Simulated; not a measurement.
**HfN: a two-dimensional strain map**

Aim: for HfN, strain the cell in the xy plane and along z independently.

Method: DFT r2SCAN, scalar-relativistic, plane waves, PAW.

1 further run of the same task is left out (it didn't finish).

**1. The system as given**

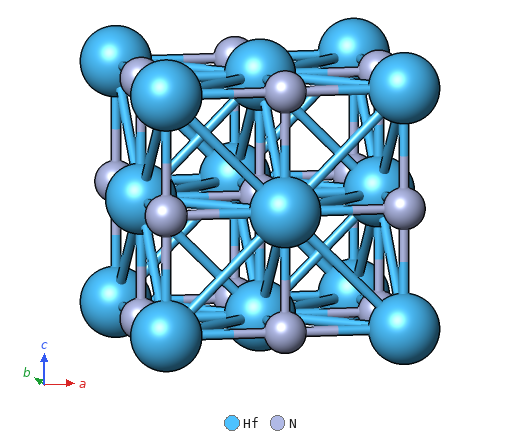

Start, viewed slightly off an axis; hafnium blue, nitrogen light blue. Atoms on the faces are drawn again on the opposite ones. The cell drawn here is the conventional one.

Structure file:

```xyz
2
Lattice="0.0000 2.2590 2.2590 2.2590 0.0000 2.2590 2.2590 2.2590 0.0000" Properties=species:S:1:pos:R:3 pbc="T T T"
Hf    0.0000    0.0000    0.0000
N     2.2590    2.2590    2.2590
```

The structure comes from the Crystallography Open Database.

**2. A first look at the start**

input.yaml

```yaml
crystal:
  lattice:
    - [0.0, 2.259, 2.259]
    - [2.259, 0.0, 2.259]
    - [2.259, 2.259, 0.0]
  atoms:
    - { symbol: Hf, position: [0.0, 0.0, 0.0] }
    - { symbol: "N", position: [0.5, 0.5, 0.5] }
basis:
  ecutwfc: 500
kpoints:
  mp_grid: { grid: [8, 8, 8] }
hamiltonian:
  xc: r2scan
scf:
  occupations: { method: gaussian, width: 0.1 }
output:
  forces: true
  stress: true
  eigenvalues: true
```

Log, shortened:

```text
[...]
SCF converged after 8 iterations
Free energy (F): -16121.619033 eV
[...]
E sigma→0 (E₀):  -16121.617153 eV
Entropy (-TS):   -0.003760 eV (-1.880 meV/atom)
Fermi energy:    24.043762 eV
[...]
--- Forces (eV/Å), atoms counted from 1 ---
  atom   1  Hf    -0.00000000     0.00000000     0.00000000
  atom   2  N      0.00000000     0.00000000     0.00000000
[...]
--- Stress (GPa, compression-positive) ---
        1.640699      -0.000000       0.000000
        0.000000       1.640699       0.000000
       -0.000000      -0.000000       1.640699
  P = ⅓ Tr σ = 1.6407 GPa (16.407 kbar)
--- Band table (eV; the first three rows and the last of 29) ---
  k-point 0: bands = ["-40.7155", "-8.4547", "-8.4547", "-8.4547", "5.3361", "10.8728", "10.8728", "10.8728", "10.9105", "11.0128", "11.0128", "11.0128", "20.7200", "20.7200", "20.7200", "23.6812", "23.6812", "23.6812", "26.0571", "26.0571"]
[...]
```

It took 2.1 s on 1 thread of an Arm CPU, shared host; peak memory 0.34 GiB.

The cell is taken as given, not relaxed at this level.

**3. Zero of the scan**

Changes to input.yaml since step 2:

```diff
@@ -11,3 +11,3 @@
 kpoints:
-  mp_grid: { grid: [8, 8, 8] }
+  mp_grid: { grid: [18, 18, 18] }
 hamiltonian:
@@ -15,3 +15,3 @@
 scf:
-  occupations: { method: gaussian, width: 0.1 }
+  occupations: { method: gaussian, width: 0.15 }
 output:
```

Log, shortened:

```text
Warning: RAYON_NUM_THREADS=1 ignored (pool sized by the plan → 1); use --threads N
[...]
Pseudopotentials: kind: paw
Pseudopotential: Hf, paw, valence charge 26, recommended cutoff 500 eV (meta_gga), Hf.paw
Pseudopotential: N, paw, valence charge 5, recommended cutoff 500 eV (meta_gga), N.paw
Functional definition: r2SCAN
[...]
Crystal: 2 atoms, lattice volume = 23.056 Å³
Basis set: ecut = 500 eV, 561 PW (Γ), exchange–correlation on 96×96×96 points (64 copies of the dense FFT grid, shifted against one another)
Bands: 20, of which v1, the nominal top of the filled ones, is band 16 counted from 1 (15 counted from 0)
Symmetry: 48 space group operations
Space group: Fm-3m (ITA 225), of the structure as read, at distance tolerance 2.8e-5 Å
k-points: 195 of 5832
[...]
SCF iter   1: F=—  HF=-16121.581810 eV  |F-HF|=—  |Δ(HF+E_count)|=         —  Δρ=1.15e-2  dr2=2.68e-2  dr2_τ=1.40e-1  ethr=1.77e-3  ⟨swp⟩=4.2  Hψ=15239  notcnv=0
[...]
SCF iter   8: F=-16121.635385 eV  HF=-16121.635385 eV  |F-HF|=3.48e-9  |Δ(HF+E_count)|=   1.82e-9  Δρ=6.40e-6  dr2=7.94e-9  dr2_τ=1.81e-9  ethr=3.23e-10  ⟨swp⟩=5.9  Hψ=16727  notcnv=0
[...]
SCF converged after 8 iterations
Free energy (F): -16121.635385 eV
[...]
E sigma→0 (E₀):  -16121.631878 eV
Entropy (-TS):   -0.007014 eV (-3.507 meV/atom)
Fermi energy:    24.033591 eV
[...]
--- Forces (eV/Å), atoms counted from 1 ---
  atom   1  Hf    -0.00000000     0.00000000     0.00000000
  atom   2  N      0.00000000    -0.00000000     0.00000000
[...]
--- Stress (GPa, compression-positive) ---
        1.420215       0.000000      -0.000000
        0.000000       1.420215       0.000000
       -0.000000       0.000000       1.420215
  P = ⅓ Tr σ = 1.4202 GPa (14.202 kbar)
--- Band table (eV; the first three rows and the last of 195) ---
  k-point 0: bands = ["-40.7032", "-8.4438", "-8.4438", "-8.4438", "5.3287", "10.8841", "10.8841", "10.8841", "10.9225", "11.0247", "11.0247", "11.0247", "20.7097", "20.7097", "20.7097", "23.6806", "23.6806", "23.6806", "26.0615", "26.0615"]
[...]
```

Wall time 9.8 s (1 thread of an Arm CPU, shared host); peak memory 0.43 GiB.

The reference gives a free energy of -16121.6354 eV, pressure 1.42 GPa, largest force 0.000 eV/Å and gap on the mesh none (metal).

**4. Next: a two-dimensional strain map**

The cell is strained by p along both x and y and by q along z, with fractional coordinates fixed.

**5. Point p = -0.050, q = -0.050**

Changes to input.yaml since step 3:

```diff
@@ -2,5 +2,5 @@
   lattice:
-    - [0.0, 2.259, 2.259]
-    - [2.259, 0.0, 2.259]
-    - [2.259, 2.259, 0.0]
+    - [0.0, 2.14605, 2.14605]
+    - [2.14605, 0.0, 2.14605]
+    - [2.14605, 2.14605, 0.0]
   atoms:
```

Log, shortened:

```text
Warning: RAYON_NUM_THREADS=1 ignored (pool sized by the plan → 1); use --threads N
[...]
[... 4 set-up lines as earlier in the session ...]
[...]
Crystal: 2 atoms, lattice volume = 19.767 Å³
Basis set: ecut = 500 eV, 531 PW (Γ), exchange–correlation on 96×96×96 points (64 copies of the dense FFT grid, shifted against one another)
Bands: 20, of which v1, the nominal top of the filled ones, is band 16 counted from 1 (15 counted from 0)
[... 1 set-up line as earlier in the session ...]
Space group: Fm-3m (ITA 225), of the structure as read, at distance tolerance 2.7e-5 Å
k-points: 195 of 5832
[...]
SCF iter   1: F=—  HF=-16120.955172 eV  |F-HF|=—  |Δ(HF+E_count)|=         —  Δρ=1.02e-2  dr2=1.12e-2  dr2_τ=1.87e-1  ethr=1.77e-3  ⟨swp⟩=4.7  Hψ=16394  notcnv=0
[...]
SCF iter   9: F=-16121.057427 eV  HF=-16121.057427 eV  |F-HF|=3.37e-9  |Δ(HF+E_count)|=   4.45e-9  Δρ=4.43e-6  dr2=2.70e-9  dr2_τ=1.58e-10  ethr=3.23e-10  ⟨swp⟩=5.1  Hψ=18522  notcnv=0
[...]
SCF converged after 9 iterations
Free energy (F): -16121.057427 eV
[...]
E sigma→0 (E₀):  -16121.054506 eV
Entropy (-TS):   -0.005842 eV (-2.921 meV/atom)
Fermi energy:    28.019596 eV
[...]
--- Forces (eV/Å), atoms counted from 1 ---
  atom   1  Hf    -0.00000000     0.00000000     0.00000000
  atom   2  N      0.00000000    -0.00000000    -0.00000000
[...]
--- Stress (GPa, compression-positive) ---
       62.479020       0.000000       0.000000
        0.000000      62.479020       0.000000
        0.000000       0.000000      62.479020
  P = ⅓ Tr σ = 62.4790 GPa (624.790 kbar)
--- Band table (eV; the first three rows and the last of 195) ---
  k-point 0: bands = ["-36.2776", "-3.9073", "-3.9073", "-3.9073", "8.4097", "15.3491", "15.3491", "15.3491", "15.4359", "15.6032", "15.6032", "15.6032", "24.6081", "24.6081", "24.6081", "27.5386", "27.5386", "27.5386", "30.4098", "30.4098"]
[...]
```

Run time: 10 s. Hardware: 1 thread of an Arm CPU, shared host; peak memory 0.41 GiB.

**6. At p = -0.050, q = 0.000**

Changes to input.yaml since step 5:

```diff
@@ -2,4 +2,4 @@
   lattice:
-    - [0.0, 2.14605, 2.14605]
-    - [2.14605, 0.0, 2.14605]
+    - [0.0, 2.14605, 2.259]
+    - [2.14605, 0.0, 2.259]
     - [2.14605, 2.14605, 0.0]
```

Log, shortened:

```text
Warning: RAYON_NUM_THREADS=1 ignored (pool sized by the plan → 1); use --threads N
[...]
[... 4 set-up lines as earlier in the session ...]
[...]
Crystal: 2 atoms, lattice volume = 20.808 Å³
Basis set: ecut = 500 eV, 533 PW (Γ), exchange–correlation on 96×96×96 points (64 copies of the dense FFT grid, shifted against one another)
Bands: 20, of which v1, the nominal top of the filled ones, is band 16 counted from 1 (15 counted from 0)
Symmetry: 16 space group operations
Space group: I4/mmm (ITA 139), of the structure as read, at distance tolerance 2.8e-5 Å
k-points: 480 of 5832
[...]
SCF iter   1: F=—  HF=-16121.219774 eV  |F-HF|=—  |Δ(HF+E_count)|=         —  Δρ=1.06e-2  dr2=1.47e-2  dr2_τ=1.70e-1  ethr=1.77e-3  ⟨swp⟩=4.5  Hψ=38491  notcnv=0
[...]
SCF iter   8: F=-16121.294718 eV  HF=-16121.294719 eV  |F-HF|=8.25e-9  |Δ(HF+E_count)|=   1.99e-7  Δρ=1.42e-5  dr2=4.18e-8  dr2_τ=7.72e-10  ethr=3.23e-10  ⟨swp⟩=5.2  Hψ=46092  notcnv=0
[...]
SCF converged after 8 iterations
Free energy (F): -16121.294718 eV
[...]
E sigma→0 (E₀):  -16121.291765 eV
Entropy (-TS):   -0.005906 eV (-2.953 meV/atom)
Fermi energy:    26.668573 eV
[...]
--- Forces (eV/Å), atoms counted from 1 ---
  atom   1  Hf    -0.00000000     0.00000000    -0.00000000
  atom   2  N      0.00000000     0.00000000    -0.00000000
[...]
--- Stress (GPa, compression-positive) ---
       52.853202       0.000000       0.000000
        0.000000      52.853202       0.000000
        0.000000      -0.000000      14.706933
  P = ⅓ Tr σ = 40.1378 GPa (401.378 kbar)
--- Band table (eV; the first three rows and the last of 480) ---
  k-point 0: bands = ["-37.7872", "-5.5010", "-5.4531", "-5.4531", "7.3112", "13.8113", "13.8326", "13.8326", "13.8950", "14.0324", "14.0390", "14.0390", "23.0270", "23.3603", "23.3603", "25.7726", "26.4478", "26.4478", "27.8825", "29.3304"]
[...]
```

It took 23 s on 1 thread of an Arm CPU, shared host; peak memory 0.53 GiB.

**7. At p = -0.050, q = 0.050**

Changes to input.yaml since step 6:

```diff
@@ -2,4 +2,4 @@
   lattice:
-    - [0.0, 2.14605, 2.259]
-    - [2.14605, 0.0, 2.259]
+    - [0.0, 2.14605, 2.37195]
+    - [2.14605, 0.0, 2.37195]
     - [2.14605, 2.14605, 0.0]
```

Log, shortened:

```text
Warning: RAYON_NUM_THREADS=1 ignored (pool sized by the plan → 1); use --threads N
[...]
[... 4 set-up lines as earlier in the session ...]
[...]
Crystal: 2 atoms, lattice volume = 21.848 Å³
Basis set: ecut = 500 eV, 557 PW (Γ), exchange–correlation on 96×96×96 points (64 copies of the dense FFT grid, shifted against one another)
Bands: 20, of which v1, the nominal top of the filled ones, is band 16 counted from 1 (15 counted from 0)
[... 2 set-up lines as earlier in the session ...]
k-points: 480 of 5832
[...]
SCF iter   1: F=—  HF=-16121.228961 eV  |F-HF|=—  |Δ(HF+E_count)|=         —  Δρ=1.13e-2  dr2=2.10e-2  dr2_τ=1.62e-1  ethr=1.77e-3  ⟨swp⟩=4.5  Hψ=38108  notcnv=0
[...]
SCF iter   8: F=-16121.293277 eV  HF=-16121.293277 eV  |F-HF|=2.08e-9  |Δ(HF+E_count)|=   2.53e-7  Δρ=9.98e-6  dr2=1.71e-8  dr2_τ=1.19e-9  ethr=3.23e-10  ⟨swp⟩=6.0  Hψ=42613  notcnv=0
[...]
SCF converged after 8 iterations
Free energy (F): -16121.293277 eV
[...]
E sigma→0 (E₀):  -16121.290544 eV
Entropy (-TS):   -0.005466 eV (-2.733 meV/atom)
Fermi energy:    25.428042 eV
[...]
--- Forces (eV/Å), atoms counted from 1 ---
  atom   1  Hf    -0.00000000     0.00000000     0.00000000
  atom   2  N      0.00000000     0.00000000    -0.00000000
[...]
--- Stress (GPa, compression-positive) ---
       44.958055       0.000000       0.000000
        0.000000      44.958055       0.000000
        0.000000       0.000000     -12.533823
  P = ⅓ Tr σ = 25.7941 GPa (257.941 kbar)
--- Band table (eV; the first three rows and the last of 480) ---
  k-point 0: bands = ["-39.1631", "-6.9784", "-6.8464", "-6.8464", "6.3086", "12.4143", "12.4531", "12.4531", "12.5004", "12.6147", "12.6253", "12.6253", "21.6843", "22.2035", "22.2035", "24.2013", "25.4185", "25.4675", "25.4675", "28.3090"]
[...]
```

Run time: 23 s. Hardware: 1 thread of an Arm CPU, shared host; peak memory 0.54 GiB.

**8. p = 0.000, q = -0.050**

Changes to input.yaml since step 7:

```diff
@@ -2,5 +2,5 @@
   lattice:
-    - [0.0, 2.14605, 2.37195]
-    - [2.14605, 0.0, 2.37195]
-    - [2.14605, 2.14605, 0.0]
+    - [0.0, 2.259, 2.14605]
+    - [2.259, 0.0, 2.14605]
+    - [2.259, 2.259, 0.0]
   atoms:
```

Log, shortened:

```text
[...]
SCF converged after 8 iterations
Free energy (F): -16121.489758 eV
[...]
E sigma→0 (E₀):  -16121.487031 eV
Entropy (-TS):   -0.005454 eV (-2.727 meV/atom)
Fermi energy:    25.321622 eV
[...]
--- Forces (eV/Å), atoms counted from 1 ---
  atom   1  Hf    -0.00000000     0.00000000     0.00000000
  atom   2  N      0.00000000     0.00000000     0.00000000
[...]
--- Stress (GPa, compression-positive) ---
        8.123036       0.000000       0.000000
        0.000000       8.123036      -0.000000
        0.000000       0.000000      43.225268
  P = ⅓ Tr σ = 19.8238 GPa (198.238 kbar)
--- Band table (eV; the first three rows and the last of 480) ---
  k-point 0: bands = ["-39.2622", "-6.9915", "-6.9915", "-6.9588", "6.2860", "12.3295", "12.3295", "12.3527", "12.3907", "12.5087", "12.5087", "12.5154", "21.8418", "21.8418", "22.1718", "24.7314", "24.7314", "25.3487", "26.8112", "27.0523"]
[...]
```

Run time: 23 s. Hardware: 1 thread of an Arm CPU, shared host; peak memory 0.53 GiB.

(Continued in part 2 of 2.)

Hardware for the timed runs behind this: one thread of AMD EPYC 7R43 (Zen 3), where recorded. Some machines were shared with other jobs. The program was a development build.
